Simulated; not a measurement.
Al: single-point calculation

The run: single-point calculation of Al (slab, 9 atoms in the cell). Method and program: DFT PBEsol, scalar-relativistic, plane waves, PAW, PAW set soft_1, no spin polarisation.

The structure derives from a Materials Project entry.

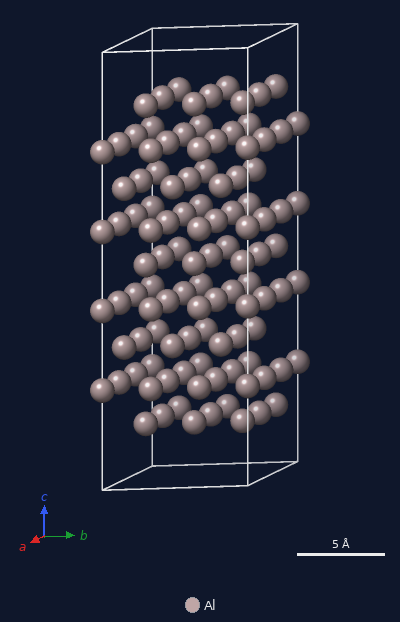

The input geometry (spheres-only view of the 3 × 3 repeat of the cell, with the vacuum cut short, seen slightly off an axis). An atom can appear more than once, as a periodic image.

## Input
```yaml
crystal:
  lattice:
    - [2.8360890834, 0.0, 0.0]
    - [-1.4180445417, 2.4561251936, 0.0]
    - [0.0, 0.0, 34.1378324787]
  atoms:
    - { symbol: Al, position: [0.3333333333, 0.6666666667, 0.1171720554] }
    - { symbol: Al, position: [0.0, 0.0, 0.1854391565] }
    - { symbol: Al, position: [0.6666666667, 0.3333333333, 0.2537062577] }
    - { symbol: Al, position: [0.0, 0.0, 0.3219733588] }
    - { symbol: Al, position: [0.3333333333, 0.6666666667, 0.3896661213] }
    - { symbol: Al, position: [0.0, 0.0, 0.4573304602] }
    - { symbol: Al, position: [0.6666666667, 0.3333333333, 0.5260691494] }
    - { symbol: Al, position: [0.0, 0.0, 0.594177494] }
    - { symbol: Al, position: [0.3333333333, 0.6666666667, 0.6631303406] }
basis:
  ecutwfc: 420
kpoints:
  mp_grid: { grid: [12, 12, 1] }
hamiltonian:
  xc: pbesol
  pseudopotentials: { kind: paw, paw: { folder: soft_1 } }
scf:
  occupations: { method: gaussian, width: 0.1 }
output:
  forces: true
  eigenvalues: true
efield:
  axis: 3
  dipole_correction: true
  ramp_width: 0.04
```

Machine: 1 thread of Intel Xeon @ 2.50GHz (Skylake/Cascade Lake), 32 GiB of memory available, shared host.

Launched with:
```bash
dft run input.yaml --threads 1 --pin off --max-ram 3072MiB --backend cpu --events-out ev --progress --plain --runs-dir out
```

## Output
```
Warning: [file] the record states the generating functional pbe (its physics header spells it `PBE`), which answers neither for hamiltonian.xc's functional nor for the pbesol family's — results may be inconsistent (PPs are generated against a specific XC)
Engine: dft, x86_64-unknown-linux-gnu
Pseudopotentials: kind: paw
Pseudopotential: Al, paw, valence charge 3, recommended cutoff 420 eV (normal), [file]
Functional definition: PBEsol
  exchange = pbesol_x
  correlation = pbesol_c
Crystal: 9 atoms, lattice volume = 237.797 Å³
Basis set: ecut = 420 eV, 4675 PW (Γ), exchange–correlation on 40×40×480 points (8 copies of the dense FFT grid, shifted against one another)
Bands: 23, of which v1, the nominal top of the filled ones, is band 14 counted from 1 (13 counted from 0)
Symmetry: 6 space group operations
Space group: P3m1 (ITA 156), of the structure as read, at distance tolerance 6.2e-5 Å
k-points: 19 of 144 (time reversal used)
Non-local potential: Al, projectors of the file, l = 0: 2, l = 1: 2, l = 2: 1
PAW form: soft (Blöchl's): semilocal exchange-correlation on the pseudo side does not see the compensation charge
PAW frozen core: Al, regenerated for the run's functional, and the local potential with it (the file was generated under x = pbe(κ = 0.804, μ = 0.2195149727645171), c = pbe(β = 0.06672455060314922))
PAW one-centre angular grid: Al, 110 points (default); XC on 64 Gauss nodes
Initial density: superposition of atomic densities (neutral atoms: chi_scale 0, normalization atom)
Initial wavefunctions: pseudopotential atomic-orbital guess
Functional: x = pbesol(κ = 0.804, μ = 0.12345679012345678), c = pbesol(β = 0.046)
SCF iter   1: F=—  HF=-4721.095516 eV  |F-HF|=—  |Δ(HF+E_count)|=         —  Δρ=2.07e-2  dr2=1.45e1  ethr=3.10e-3  p=0.000 e·Å  D=4.70e-9 V/Å  ΔV_dip=-0.00 eV  dr2_dipole=1.46e-2  V_vac-E_F(+/−)=6.97/6.97 eV  ⟨swp⟩=10.7  Hψ=3315  notcnv=0  defer=1
efield: sawtooth ramp at fractional position 0.8702 (placed from the atoms, in the widest stretch of the axis that holds none; the zero of the levels goes with the place), width 0.0400; the density the first Hamiltonian is built on has a dipole p = 0.000 e·Å; the dipole correction subtracts the counter field D = 4.70e-9 V/Å, which shifts the + side's vacuum level by -0.00 eV against the − side's; the planar-averaged density in the ramp window peaks in size at 2.7e-8 e/Å³
preconditioner: auto → LDOS  [metal: Δε(μ)=0.032 eV  Ē_g=7.271 eV  σ=0.100 eV  W_gap=0.17  n_scr=20 (ndim 8)  ℏωp=12.5 eV  f_vac=0.307  D(μ)=3.83/eV (n_scr^D=18)  β→1.0]
SCF iter   2: F=—  HF=-4720.272256 eV  |F-HF|=—  |Δ(HF+E_count)|=   8.23e-1  Δρ=1.01e-2  dr2=3.47e0  ethr=3.10e-3  p=-0.001 e·Å  D=-1.02e-3 V/Å  ΔV_dip=0.03 eV  dr2_dipole=3.15e-3  V_vac-E_F(+/−)=2.89/2.85 eV  ⟨swp⟩=5.1  Hψ=1225  notcnv=0  defer=54
SCF iter   3: F=—  HF=-4720.033896 eV  |F-HF|=—  |Δ(HF+E_count)|=   2.38e-1  Δρ=2.16e-3  dr2=3.64e-2  ethr=3.10e-3  p=-0.000 e·Å  D=-3.39e-4 V/Å  ΔV_dip=0.01 eV  dr2_dipole=1.11e-3  V_vac-E_F(+/−)=4.37/4.36 eV  ⟨swp⟩=3.7  Hψ=821  notcnv=0  defer=55
SCF iter   4: F=—  HF=-4720.028461 eV  |F-HF|=—  |Δ(HF+E_count)|=   5.43e-3  Δρ=6.13e-4  dr2=7.79e-3  ethr=1.35e-4  p=0.000 e·Å  D=1.14e-5 V/Å  ΔV_dip=-0.00 eV  dr2_dipole=1.76e-4  V_vac-E_F(+/−)=4.17/4.17 eV  ⟨swp⟩=2.4  Hψ=769  notcnv=0  defer=55
SCF iter   5: F=—  HF=-4720.028306 eV  |F-HF|=—  |Δ(HF+E_count)|=   1.56e-4  Δρ=1.94e-4  dr2=4.43e-4  ethr=2.89e-5  p=0.000 e·Å  D=1.38e-4 V/Å  ΔV_dip=-0.00 eV  dr2_dipole=6.29e-6  V_vac-E_F(+/−)=4.15/4.15 eV  ⟨swp⟩=1.6  Hψ=480  notcnv=0  defer=55
SCF iter   6: F=—  HF=-4720.028316 eV  |F-HF|=—  |Δ(HF+E_count)|=   1.05e-5  Δρ=3.85e-5  dr2=2.00e-5  ethr=1.64e-6  p=0.000 e·Å  D=2.09e-4 V/Å  ΔV_dip=-0.01 eV  dr2_dipole=2.63e-7  V_vac-E_F(+/−)=4.14/4.15 eV  ⟨swp⟩=2.2  Hψ=557  notcnv=0  defer=55
SCF iter   7: F=—  HF=-4720.028323 eV  |F-HF|=—  |Δ(HF+E_count)|=   7.06e-6  Δρ=1.20e-5  dr2=1.95e-6  ethr=7.40e-8  p=0.000 e·Å  D=2.32e-4 V/Å  ΔV_dip=-0.01 eV  dr2_dipole=6.02e-8  V_vac-E_F(+/−)=4.13/4.14 eV  ⟨swp⟩=2.3  Hψ=636  notcnv=0  defer=55
SCF iter   8: F=—  HF=-4720.028323 eV  |F-HF|=—  |Δ(HF+E_count)|=   1.03e-7  Δρ=3.82e-6  dr2=3.83e-7  ethr=7.24e-9  p=0.000 e·Å  D=2.40e-4 V/Å  ΔV_dip=-0.01 eV  dr2_dipole=5.85e-12  V_vac-E_F(+/−)=4.13/4.14 eV  ⟨swp⟩=2.6  Hψ=632  notcnv=0  defer=55
SCF iter   9: F=-4720.028323 eV  HF=-4720.028323 eV  |F-HF|=2.29e-9  |Δ(HF+E_count)|=  5.36e-10  Δρ=1.05e-6  dr2=1.12e-8  ethr=3.70e-10  p=0.000 e·Å  D=2.43e-4 V/Å  ΔV_dip=-0.01 eV  dr2_dipole=1.37e-10  V_vac-E_F(+/−)=4.13/4.14 eV  ⟨swp⟩=18.5  Hψ=2900  notcnv=0
SCF 1 converged in 9 iterations: F = -4720.028323 eV  dr2 = 1.12e-8
  greatest PAW one-centre occupation: 0.464 electrons in one spin orbital (limit 2), on the Al atom at site 8 (counted from 0), in its partial waves of l = 0
SCF converged after 9 iterations
Free energy (F): -4720.028323 eV
Harris-Foulkes:  -4720.028323 eV  (|F-HF|=2.29e-9)
Internal energy: -4720.004656 eV  (E = F + TS)
E sigma→0 (E₀):  -4720.016490 eV
Entropy (-TS):   -0.023667 eV (-2.630 meV/atom)
Fermi energy:    3.356628 eV
Dipole field:    D = 0.000228 V/Å  (p = 0.000300 e·Å, saw-weighted, corrected)
Work function:   Φ+ = 4.1284 eV   Φ− = 4.1362 eV
Levels:          The Fermi level and band energies are counted from a zero that moves with the ramp; work functions are not
--- Per-component energies (eV) ---
  E_band       = -25.490986
  E_kinetic    = 201.400286
  E_local      = -7983.707091  (includes V_loc(G=0)·N_el)
  E_nonlocal   = 91.363533
  E_hartree    = 3979.516032
  E_xc         = -335.410791
  E_vxc        = -262.432191  (∫ρ·V_xc dr)
  E_paw        = -4110.504333  (= ΣΔE_a)
  E_vpaw       = -31.150288  (= ΣTr[D̂ρ^β])
  E_aug_tail   = -0.000027  (compensation charges beyond the density's cutoff)
  E_efield     = 0.000000  (sawtooth field / dipole correction)
  E_vefield    = 0.000063  (∫n·V_field dr)
  E_ewald      = 3437.165482
  E_core_change = 0.172252  (= ΣΔE_core)
  E_smearing   = -0.023667  (= −TS)
  E_closure    = 0.000000  (closes the sum)
  Σ components = -4720.028323   (vs F -4720.028323, Δ=0.00e0)
--- Forces (eV/Å), atoms counted from 1 ---
  atom   1  Al     0.00000000    -0.00000000    -0.04975873
  atom   2  Al     0.00000000     0.00000000     0.06385133
  atom   3  Al    -0.00000000     0.00000000    -0.04343322
  atom   4  Al    -0.00000000    -0.00000000     0.03281914
  atom   5  Al     0.00000000    -0.00000000    -0.00279741
  atom   6  Al    -0.00000000    -0.00000000     0.00778314
  atom   7  Al    -0.00000000     0.00000000    -0.00717796
  atom   8  Al     0.00000000     0.00000000     0.01064999
  atom   9  Al    -0.00000000    -0.00000000    -0.01193318
  max |Σ_I F_I| component: 3.11e-6 eV/Å
--- Band table (eV; the first three rows and the last of 19) ---
  k-point 0: bands = ["-7.7612", "-7.5065", "-7.1355", "-6.5927", "-5.9244", "-5.1216", "-4.1555", "-3.0843", "-1.8378", "-0.6687", "0.7976", "2.2636", "3.7858", "5.2511", "6.4922", "7.3603", "7.5721", "8.8529", "8.8900", "10.7406", "10.7869", "12.9486", "12.9611"]
  k-point 1: bands = ["-7.5912", "-7.3367", "-6.9662", "-6.4239", "-5.7563", "-4.9543", "-3.9891", "-2.9188", "-1.6720", "-0.5098", "0.9570", "2.4210", "3.9409", "5.4046", "6.6474", "7.5217", "7.7350", "9.0050", "9.0370", "10.8513", "10.8941", "11.6731", "11.9052"]
  k-point 2: bands = ["-7.0825", "-6.8287", "-6.4595", "-5.9188", "-5.2534", "-4.4538", "-3.4914", "-2.4239", "-1.1772", "-0.0336", "1.4322", "2.8878", "4.3955", "5.8471", "7.0625", "7.9777", "8.1419", "8.6354", "8.6950", "9.0491", "9.4091", "9.5793", "9.7719"]
  k-point 18: bands = ["0.0648", "0.1945", "0.1969", "0.3096", "0.4027", "0.4426", "0.6443", "0.7200", "0.7611", "1.1442", "1.1577", "1.2667", "1.3995", "2.2195", "2.2433", "2.7024", "2.7606", "2.9009", "3.1615", "3.7908", "4.4001", "4.8325", "4.8694"]
```

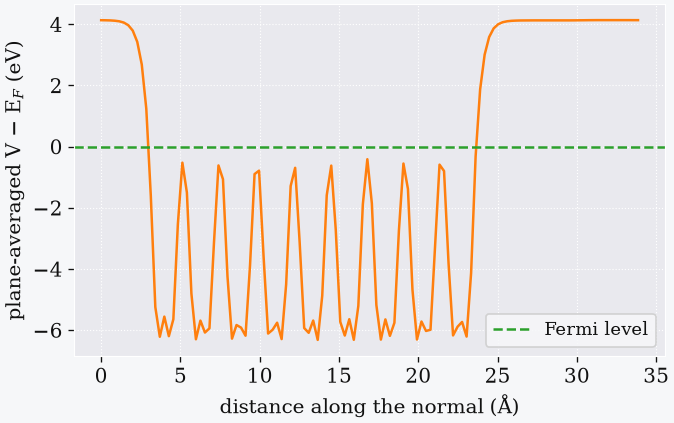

Plane average of the electrostatic potential energy of an electron across the cell, from the Fermi level. The vacuum level lies 4.13 eV above the Fermi level.

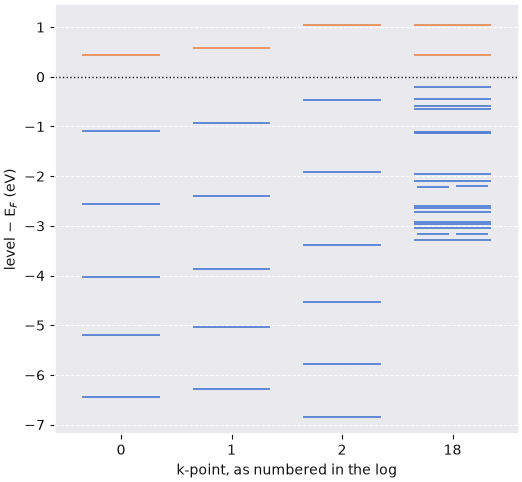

Kohn–Sham levels near the Fermi level (dotted) at the few k-points that the log prints; levels within 0.02 eV of each other stand side by side. The system is metallic on the full mesh.

## Results in brief

```tsv
quantity	value
outcome	converged
electrons treated	27
free energy	−4720.0283 eV
work function, top face	4.13 eV
work function, bottom face	4.14 eV
Fermi energy	3.357 eV
gap on the k-point mesh	none (metallic)
work function (upper face)	4.13 eV
largest force (length of the vector)	0.064 eV/Å
wall time	10 s
peak memory	0.45 GiB
```

## Remarks

The program warns: the PAW datasets were made with another functional.
